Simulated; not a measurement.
**Geometry relaxation of SrTiO$_{3}$**

The run: geometry relaxation of SrTiO$_{3}$ (5 atoms in the cell). Method and program: DFT PBE, scalar-relativistic, plane waves, PAW, no spin polarisation.

The structure derives from an entry of the Crystallography Open Database.

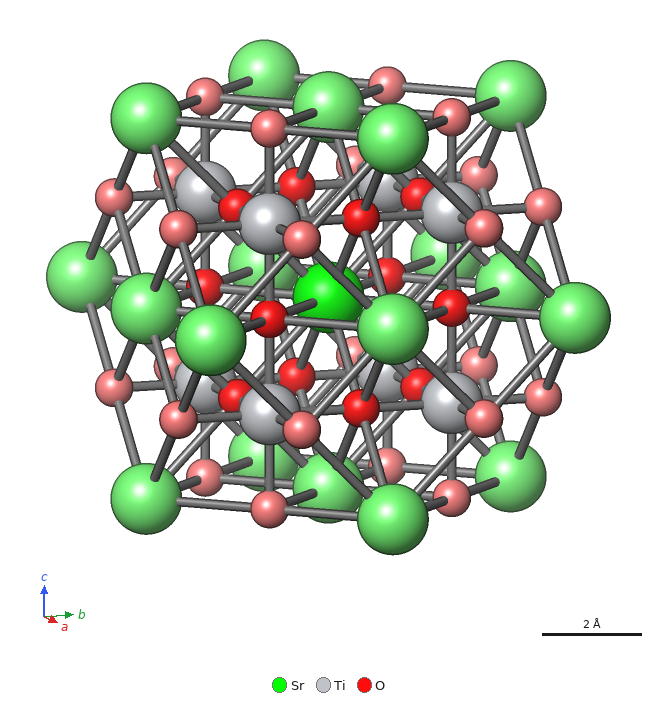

Fig. 1: The starting structure (ball-and-stick view of the cell of the calculation, seen slightly off an axis; neighbours outside the cell are drawn fainter).

Input file
```yaml
crystal:
  lattice:
    - [3.90528, 0.0, 0.0]
    - [0.0, 3.90528, 0.0]
    - [0.0, 0.0, 3.90528]
  atoms:
    - { symbol: Sr, position: [0.5, 0.5, 0.5] }
    - { symbol: Ti, position: [0.0, 0.0, 0.0] }
    - { symbol: O, position: [0.5, 0.0, 0.0] }
    - { symbol: O, position: [0.0, 0.5, 0.0] }
    - { symbol: O, position: [0.0, 0.0, 0.5] }
basis:
  ecutwfc: 420
kpoints:
  mp_grid: { grid: [6, 6, 6] }
hamiltonian:
  xc: pbe
scf:
  occupations: { method: gaussian, width: 0.1 }
output:
  forces: true
  stress: true
  eigenvalues: true
relax:
  adjacent_minimum: "off"
  f_tol: 0.05
  max_steps: 60
  cell: { stress_tol: 0.3, p_target: 2.3 }
```

Run on 2 threads of Intel Xeon @ 2.70GHz, 189 GiB of memory available, shared host.

Launch command:
```bash
dft run input.yaml --threads 2 --pin off --max-ram 5120MiB --backend cpu --events-out ev --progress --plain --runs-dir out
```

Output
```
Engine: dft, x86_64-unknown-linux-gnu
Pseudopotentials: kind: paw
Pseudopotential: Sr, paw, valence charge 10, recommended cutoff 420 eV (normal), Sr.paw
Pseudopotential: Ti, paw, valence charge 12, recommended cutoff 420 eV (normal), Ti.paw
Pseudopotential: O, paw, valence charge 6, recommended cutoff 420 eV (normal), O.paw
Functional definition: PBE
  parameter kappa = 0.804
  parameter beta = 0.06672455060314922
  exchange = pbe_x(kappa = kappa, mu = beta*pi^2/3)
  correlation = pbe_c(beta = beta)
Crystal: 5 atoms, lattice volume = 59.560 Å³
Basis set: ecut = 420 eV, 1189 PW (Γ), exchange–correlation on 54×54×54 points (8 copies of the dense FFT grid, shifted against one another)
Bands: 25, of which v1, the nominal top of the filled ones, is band 20 counted from 1 (19 counted from 0)
Symmetry: 48 space group operations
Space group: Pm-3m (ITA 221), of the structure as read, at distance tolerance 3.9e-5 Å
k-points: 20 of 216
Non-local potential: Sr, projectors of the file, l = 0: 3, l = 1: 2, l = 2: 2
Non-local potential: Ti, projectors of the file, l = 0: 3, l = 1: 2, l = 2: 3, l = 3: 1
Non-local potential: O, projectors of the file, l = 0: 2, l = 1: 2, l = 2: 1
PAW form: soft (Blöchl's): semilocal exchange-correlation on the pseudo side does not see the compensation charge
PAW one-centre angular grid: Sr, 110 points (default); XC on 64 Gauss nodes
PAW one-centre angular grid: Ti, 590 points (default); XC on 64 Gauss nodes
PAW one-centre angular grid: O, 110 points (default); XC on 64 Gauss nodes
Initial density: superposition of atomic densities (neutral atoms: chi_scale 0, normalization atom), corrected by the library's trained network
Initial wavefunctions: pseudopotential atomic-orbital guess
Functional: x = pbe(κ = 0.804, μ = 0.2195149727645171), c = pbe(β = 0.06672455060314922)
SCF iter   1: F=—  HF=-7754.465208 eV  |F-HF|=—  |Δ(HF+E_count)|=         —  Δρ=2.01e-3  dr2=1.35e-3  ethr=1.77e-3  ⟨swp⟩=7.0  Hψ=2561  notcnv=0
preconditioner: auto → Resta (q_TF=auto, 2.553 Å⁻¹)  ε∞=5.6  [insulator: Δε(μ)=1.868 eV  Ē_g=12.253 eV  σ=0.100 eV  W_gap=1.00  n_scr=18 (ndim 8)  ℏωp=26.4 eV  f_vac=0.000  D(μ)=0.00/eV (n_scr^D=0)  ε∞_Penn≈5.6]
SCF iter   2: F=—  HF=-7754.467417 eV  |F-HF|=—  |Δ(HF+E_count)|=   2.21e-3  Δρ=9.43e-4  dr2=2.17e-4  ethr=3.36e-6  ⟨swp⟩=3.4  Hψ=1083  notcnv=0
SCF iter   3: F=—  HF=-7754.467543 eV  |F-HF|=—  |Δ(HF+E_count)|=   1.26e-4  Δρ=2.15e-4  dr2=1.88e-5  ethr=5.41e-7  ⟨swp⟩=2.5  Hψ=699  notcnv=0
SCF iter   4: F=—  HF=-7754.468179 eV  |F-HF|=—  |Δ(HF+E_count)|=   6.37e-4  Δρ=3.90e-5  dr2=1.26e-6  ethr=4.69e-8  ⟨swp⟩=2.0  Hψ=851  notcnv=0
SCF iter   5: F=—  HF=-7754.468179 eV  |F-HF|=—  |Δ(HF+E_count)|=   1.01e-7  Δρ=1.77e-5  dr2=3.44e-7  ethr=3.16e-9  ⟨swp⟩=2.1  Hψ=689  notcnv=0
SCF iter   6: F=-7754.468179 eV  HF=-7754.468179 eV  |F-HF|=1.46e-8  |Δ(HF+E_count)|=   6.11e-8  Δρ=4.15e-6  dr2=2.12e-8  ethr=2.50e-10  ⟨swp⟩=8.9  Hψ=2513  notcnv=0
SCF 1 converged in 6 iterations: F = -7754.468179 eV  dr2 = 2.12e-8
  greatest PAW one-centre occupation: 0.999 electrons in one spin orbital (limit 2), on the Ti atom at site 1 (counted from 0), in its partial waves of l = 0
relax step   1: F+E_penalty+E_count = -7754.46817928 eV  Δ(F+E_penalty+E_count) = +0.000e0 eV  max|allowed force component| = 1.102e-29 eV/Å  Δτ_max = 0.0000 Å  P = +4.285 GPa  Ω = 59.560 Å³  (6 SCF iters, dr2 threshold 1.00e-7 eV, accepted)
Crystal: 5 atoms, lattice volume = 60.147 Å³
Initial density: handed on by an earlier stage of this run
Initial wavefunctions: those handed on with the density
iter 1 solved again at ethr=2.24e-6 eV; its pass at ethr=3.10e-3 eV (dr2=8.97e-4 eV) is discarded
SCF iter   1: F=—  HF=-7754.477804 eV  |F-HF|=—  |Δ(HF+E_count)|=         —  Δρ=1.30e-3  dr2=7.68e-4  ethr=2.24e-6  ⟨swp⟩=2.0  Hψ=2592  notcnv=0
preconditioner: auto → Resta (q_TF=auto, 2.549 Å⁻¹)  ε∞=5.6  [insulator: Δε(μ)=1.855 eV  Ē_g=12.196 eV  σ=0.100 eV  W_gap=1.00  n_scr=18 (ndim 8)  ℏωp=26.2 eV  f_vac=0.001  D(μ)=0.00/eV (n_scr^D=0)  ε∞_Penn≈5.6]
SCF iter   2: F=—  HF=-7754.477660 eV  |F-HF|=—  |Δ(HF+E_count)|=   1.44e-4  Δρ=4.19e-4  dr2=8.55e-5  ethr=1.92e-6  ⟨swp⟩=2.0  Hψ=680  notcnv=0
SCF iter   3: F=—  HF=-7754.478305 eV  |F-HF|=—  |Δ(HF+E_count)|=   6.45e-4  Δρ=1.31e-4  dr2=8.30e-6  ethr=2.14e-7  ⟨swp⟩=2.3  Hψ=721  notcnv=0
iter 4 did not close the SCF: its close was put off for the readings that it lacked (scf_convergence_deferred on its scf_iter line)
SCF iter   4: F=-7754.478309 eV  HF=-7754.478308 eV  |F-HF|=2.83e-7  |Δ(HF+E_count)|=   3.29e-6  Δρ=2.58e-5  dr2=3.23e-7  ethr=2.08e-8  ⟨swp⟩=2.5  Hψ=814  notcnv=0
iter 5 did not close the SCF: its close was put off for the readings that it lacked (scf_convergence_deferred on its scf_iter line)
SCF iter   5: F=-7754.478309 eV  HF=-7754.478309 eV  |F-HF|=1.50e-8  |Δ(HF+E_count)|=   3.60e-7  Δρ=4.89e-6  dr2=1.07e-8  ethr=8.06e-10  ⟨swp⟩=2.0  Hψ=747  notcnv=0
SCF iter   6: F=-7754.478309 eV  HF=-7754.478309 eV  |F-HF|=5.46e-10  |Δ(HF+E_count)|=   1.81e-8  Δρ=1.21e-6  dr2=1.20e-9  ethr=2.68e-11  ⟨swp⟩=2.0  Hψ=1703  notcnv=0
SCF 2 converged in 6 iterations: F = -7754.478309 eV  dr2 = 1.20e-9
relax step   2: F+E_penalty+E_count = -7754.47830880 eV  Δ(F+E_penalty+E_count) = -1.013e-2 eV  max|allowed force component| = 3.759e-30 eV/Å  Δτ_max = 0.0000 Å  P = +2.407 GPa  Ω = 60.147 Å³  energy of the carried Pulay correction = -2.092e-3 eV  (6 SCF iters, dr2 threshold 5.00e-7 eV, accepted)
Initial wavefunctions: pseudopotential atomic-orbital guess (no wavefunctions were taken with the density)
iter 1 solved again at ethr=3.65e-7 eV; its pass at ethr=3.10e-3 eV (dr2=1.46e-4 eV) is discarded
SCF iter   1: F=—  HF=-7754.479208 eV  |F-HF|=—  |Δ(HF+E_count)|=         —  Δρ=2.63e-4  dr2=1.37e-6  ethr=3.65e-7  ⟨swp⟩=3.9  Hψ=3909  notcnv=0
preconditioner: auto → Resta (q_TF=auto, 2.549 Å⁻¹)  ε∞=5.6  [insulator: Δε(μ)=1.868 eV  Ē_g=12.201 eV  σ=0.100 eV  W_gap=1.00  n_scr=18 (ndim 8)  ℏωp=26.2 eV  f_vac=0.001  D(μ)=0.00/eV (n_scr^D=0)  ε∞_Penn≈5.6]
SCF iter   2: F=—  HF=-7754.480194 eV  |F-HF|=—  |Δ(HF+E_count)|=   9.86e-4  Δρ=1.34e-4  dr2=3.53e-7  ethr=3.42e-9  ⟨swp⟩=2.5  Hψ=914  notcnv=0
SCF iter   3: F=—  HF=-7754.480292 eV  |F-HF|=—  |Δ(HF+E_count)|=   9.81e-5  Δρ=2.83e-5  dr2=3.10e-8  ethr=8.82e-10  ⟨swp⟩=2.1  Hψ=812  notcnv=0
SCF iter   4: F=—  HF=-7754.480296 eV  |F-HF|=—  |Δ(HF+E_count)|=   4.34e-6  Δρ=3.41e-6  dr2=2.26e-9  ethr=7.75e-11  ⟨swp⟩=2.1  Hψ=805  notcnv=0
iter 5 did not close the SCF: its close was put off for the readings that it lacked (scf_convergence_deferred on its scf_iter line)
SCF iter   5: F=-7754.480296 eV  HF=-7754.480296 eV  |F-HF|=8.71e-10  |Δ(HF+E_count)|=   2.77e-8  Δρ=7.20e-7  dr2=3.26e-10  ethr=5.66e-12  ⟨swp⟩=2.0  Hψ=715  notcnv=0
SCF iter   6: F=-7754.480296 eV  HF=-7754.480296 eV  |F-HF|=1.82e-12  |Δ(HF+E_count)|=  9.88e-10  Δρ=1.89e-7  dr2=1.86e-11  ethr=1.00e-12  ⟨swp⟩=2.2  Hψ=1791  notcnv=0
SCF 3 converged in 6 iterations: F = -7754.480296 eV  dr2 = 1.86e-11
relax step   3: F+E_penalty+E_count = -7754.48029648 eV  Δ(F+E_penalty+E_count) = -1.988e-3 eV  max|allowed force component| = 8.926e-31 eV/Å  Δτ_max = 0.0000 Å  P = +2.473 GPa  Ω = 60.147 Å³  stress off target by 1.73e-1 GPa  SCF on the basis re-selected at this cell (its energy is not comparable with the rows above)  (6 SCF iters)
```

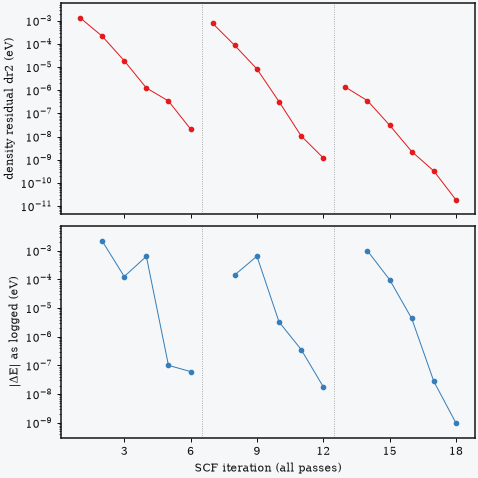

Fig. 2: Convergence of the self-consistent field: density residual dr2 and size of the energy change against the SCF iteration. The dotted lines part the SCF passes of the relaxation: geometry steps, rejected trials and re-solves on a re-selected basis. The passes take 6, 6 and 6 iterations.

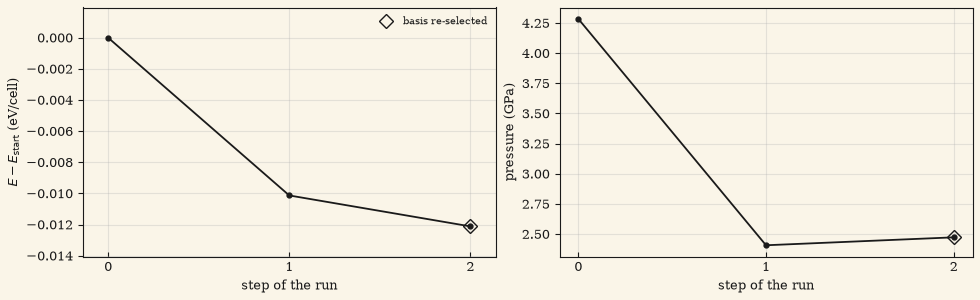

Fig. 3: Progress of the relaxation, step by step (the first geometry is step 0 here and step 1 in the log). No atom moves by more than 0.005 Å relative to the cell. The volume changes by +1.0 %, with a = b = c 3.905 → 3.918 Å (+0.3 %). Distances before and after: Sr1–O3 2.761 → 2.770 Å, Ti2–O3 1.953 → 1.959 Å. The space group stays Pm-3m (No. 221). After 1 geometry step the energy has fallen by 10.1 meV per cell of the calculation. With the target pressure of 2.3 GPa, the enthalpy E + pV changes by −1.7 meV per cell of the calculation. All forces vanish by symmetry, so only the cell relaxes. Pressure: 4.29 GPa at the start and 2.47 GPa at the end. A last SCF at the same geometry on a re-selected plane-wave basis shifts the energy by −2.0 meV per cell of the calculation. (Atoms are counted from 1 in the order of the input.)

```
basis re-selected at this cell: Δ(F+E_penalty+E_count) = -1.988e-3 eV, ΔP = +0.066 GPa vs the last step (what re-selecting the basis moved, of the pressure what is left beyond the Pulay correction that the steps carried, after the strain that the cell walked since its last selection, with what the two solves' SCF thresholds leave and, on support functions, any second-order correction that the steps lacked; it is no measure of the basis error at this ecutwfc). This SCF's stress stands 1.73e-1 GPa from its target on what of the cell is left free (relax.cell.stress_tol is 3.00e-1 GPa) and its largest allowed force component is 8.93e-31 eV/Å (relax.f_tol is 5.00e-2 eV/Å): within both
SCF converged after 6 iterations
Free energy (F): -7754.480296 eV
Harris-Foulkes:  -7754.480296 eV  (|F-HF|=1.82e-12)
Internal energy: -7754.480296 eV  (E = F + TS)
E sigma→0 (E₀):  -7754.480296 eV
Fermi energy:    10.787280 eV
--- Per-component energies (eV) ---
  E_band       = -210.423340
  E_kinetic    = 1047.375275
  E_local      = -2396.846376  (includes V_loc(G=0)·N_el)
  E_nonlocal   = 347.945153
  E_hartree    = 838.678364
  E_xc         = -496.375749
  E_vxc        = -572.120611  (∫ρ·V_xc dr)
  E_paw        = -4213.596663  (= ΣΔE_a)
  E_vpaw       = -314.141002  (= ΣTr[D̂ρ^β])
  E_aug_tail   = 0.007398  (compensation charges beyond the density's cutoff)
  E_ewald      = -2881.667697
  E_smearing   = -0.000000  (= −TS)
  E_closure    = 0.000000  (closes the sum)
  Σ components = -7754.480296   (vs F -7754.480296, Δ=0.00e0)
--- Forces (eV/Å), atoms counted from 1 ---
  atom   1  Sr     0.00000000    -0.00000000     0.00000000
  atom   2  Ti     0.00000000    -0.00000000    -0.00000000
  atom   3  O     -0.00000000    -0.00000000     0.00000000
  atom   4  O      0.00000000    -0.00000000     0.00000000
  atom   5  O     -0.00000000    -0.00000000    -0.00000000
  max |Σ_I F_I| component: 2.34e-30 eV/Å
--- Stress (GPa, compression-positive) ---
        2.473045       0.000000       0.000000
        0.000000       2.473045      -0.000000
        0.000000      -0.000000       2.473045
  P = ⅓ Tr σ = 2.4730 GPa (24.730 kbar)
--- Band table (eV; the first three rows and the last of 20) ---
  k-point 0: bands = ["-46.5815", "-22.8909", "-22.8366", "-22.8366", "-22.8366", "-7.5274", "-6.5528", "-6.5528", "-4.8832", "-4.8832", "-4.8832", "7.0501", "7.0501", "7.0501", "8.6983", "8.6983", "8.6983", "9.5033", "9.5033", "9.5033", "11.7212", "11.7212", "11.7212", "14.1295", "14.1295"]
  k-point 1: bands = ["-46.5812", "-22.9264", "-22.8358", "-22.8358", "-22.8122", "-7.5430", "-6.5475", "-6.5434", "-4.8719", "-4.8719", "-4.7146", "6.7041", "7.0351", "7.0351", "8.3668", "8.3668", "8.4762", "8.7560", "9.3562", "9.3562", "11.7601", "12.2827", "12.2827", "14.1340", "14.8629"]
  k-point 2: bands = ["-46.5806", "-22.9751", "-22.8344", "-22.8344", "-22.7854", "-7.6586", "-6.5243", "-6.3760", "-4.8490", "-4.8490", "-4.4364", "5.9654", "7.0233", "7.0233", "7.7627", "7.7994", "7.7994", "8.0857", "9.1928", "9.1928", "11.8405", "13.1951", "13.1951", "14.1397", "15.8872"]
  k-point 19: bands = ["-46.5779", "-22.8978", "-22.8978", "-22.8978", "-22.8326", "-6.2067", "-6.2067", "-6.2067", "-5.1390", "-5.1390", "-5.1390", "5.2539", "5.7296", "5.7296", "6.1597", "6.1597", "6.1597", "9.8531", "9.8531", "9.8531", "14.2785", "14.2785", "14.2785", "16.7924", "16.7924"]
--- Relaxed structure (2 steps of the walk, 2 accepted, 1 SCFs on fresh bases) ---
  F+E_penalty+E_count = -7754.48029648 eV   max|allowed force component| = 8.926e-31 eV/Å   (the final SCF, on the basis selected at the relaxed cell)
  cell:  # Å, volume = 60.1467 Å³
    - [3.918055943861192, 0.0, -9.62964972193618e-35]
    - [0.0, 3.918055943861192, -4.81482486096809e-35]
    - [-1.2839532962581572e-34, -3.209883240645393e-35, 3.918055943861192]
  atoms:
    - { symbol: Sr, position: [0.5, 0.5, 0.5] }
    - { symbol: Ti, position: [1.438384871540437e-36, 2.02272872560374e-37, -6.421361033662666e-38] }
    - { symbol: O, position: [0.5, 2.1832627514453064e-37, -6.421361033662782e-38] }
    - { symbol: O, position: [2.208948195579957e-36, 0.5, -6.421361033662649e-38] }
    - { symbol: O, position: [2.2089481955799538e-36, 2.022728725603731e-37, 0.5] }
```

Trajectory as extended XYZ (Å, eV, eV/Å), 3 frames, from step=1 to step=3
```
5
Lattice="3.9053 0.0000 0.0000 0.0000 3.9053 0.0000 0.0000 0.0000 3.9053" Properties=species:S:1:pos:R:3:forces:R:3 step=1 energy=-7754.46818 pressure_GPa=4.29
Sr    1.9526    1.9526    1.9526    0.0000   0.0000   0.0000
Ti    0.0000    0.0000    0.0000    0.0000   0.0000   0.0000
O     1.9526    0.0000    0.0000    0.0000   0.0000   0.0000
O     0.0000    1.9526    0.0000    0.0000   0.0000   0.0000
O     0.0000    0.0000    1.9526    0.0000   0.0000   0.0000
5
Lattice="3.9181 0.0000 0.0000 0.0000 3.9181 0.0000 0.0000 0.0000 3.9181" Properties=species:S:1:pos:R:3:forces:R:3 step=2 energy=-7754.47831 pressure_GPa=2.41
Sr    1.9590    1.9590    1.9590    0.0000   0.0000   0.0000
Ti    0.0000    0.0000    0.0000    0.0000   0.0000   0.0000
O     1.9590    0.0000    0.0000    0.0000   0.0000   0.0000
O     0.0000    1.9590    0.0000    0.0000   0.0000   0.0000
O     0.0000    0.0000    1.9590    0.0000   0.0000   0.0000
5
Lattice="3.9181 0.0000 0.0000 0.0000 3.9181 0.0000 0.0000 0.0000 3.9181" Properties=species:S:1:pos:R:3:forces:R:3 step=3 energy=-7754.48030 pressure_GPa=2.47
Sr    1.9590    1.9590    1.9590    0.0000   0.0000   0.0000
Ti    0.0000    0.0000    0.0000    0.0000   0.0000   0.0000
O     1.9590    0.0000    0.0000    0.0000   0.0000   0.0000
O     0.0000    1.9590    0.0000    0.0000   0.0000   0.0000
O     0.0000    0.0000    1.9590    0.0000   0.0000   0.0000
```

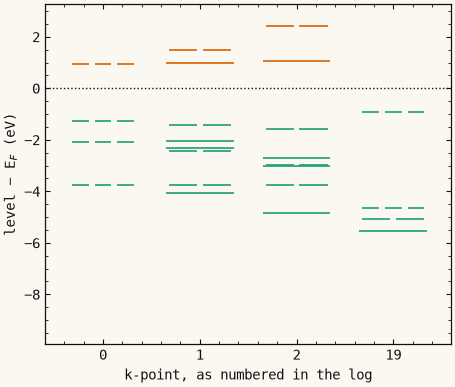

Fig. 4: Kohn–Sham levels near the Fermi level (dotted) at the few k-points that the log prints; levels within 0.02 eV of each other stand side by side. Among these points the highest filled and lowest empty levels are 1.87 eV apart, which is the gap on the mesh.

Key numbers

```json
{"quantity": "outcome", "value": "converged"}
{"quantity": "space group (tolerance 0.01 Å)", "value": "Pm-3m (221)"}
{"quantity": "electrons treated", "value": "40"}
{"quantity": "free energy", "value": "−7754.4803 eV"}
{"quantity": "Fermi energy", "value": "10.787 eV"}
{"quantity": "gap on the k-point mesh", "value": "1.87 eV"}
{"quantity": "pressure", "value": "2.47 GPa"}
{"quantity": "final volume", "value": "60.15 Å³"}
{"quantity": "largest force (length of the vector) at the end", "value": "under 0.001 eV/Å"}
{"quantity": "final cell", "value": "a = 3.918 Å, b = 3.918 Å, c = 3.918 Å, α = 90.00°, β = 90.00°, γ = 90.00°"}
{"quantity": "wall time", "value": "6.1 s (CPU time 11 s)"}
{"quantity": "peak memory", "value": "0.38 GiB"}
```
